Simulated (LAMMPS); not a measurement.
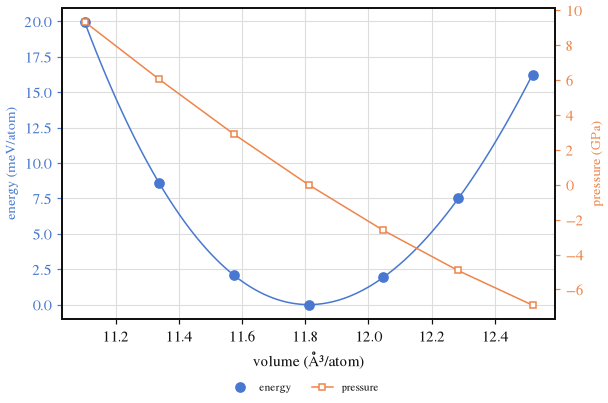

The figure shows the energy and pressure against volume for Cu, space group Fm-3m (No. 225).

Starting cell:
```xyz
1
Lattice="0.0000 1.8075 1.8075 1.8075 0.0000 1.8075 1.8075 1.8075 0.0000" Properties=species:S:1:pos:R:3 pbc="T T T"
Cu    0.0000    0.0000    0.0000
```

Computed with LAMMPS 22 Jul 2025 update 4: interatomic potential or force field; energies at scaled volumes of the given cell, shape and fractions fixed unless a setting frees them, counted from the fit's minimum, third-order Birch-Murnaghan fit.

method polymorphic many-body; potentials CuTa_eam.poly.

**What equilibrium volume and bulk modulus follow from the curve?**

A third-order Birch–Murnaghan fit gives V0 = 11.81 Å³/atom, B0 = 135 GPa and B′ = 4.1.

**Read off the course of the pressure.**

It falls from 9.34 GPa at volume 11.10 Å³/atom to −6.90 GPa at 12.52 Å³/atom, and changes sign near 11.81 Å³/atom.

Run time: the LAMMPS run behind this needed 0.15 s of wall time on one thread of Arm Neoverse N1. Command: `lmp -in in.lammps -log none -nocite`. The host was shared with other jobs, which can slow a run.
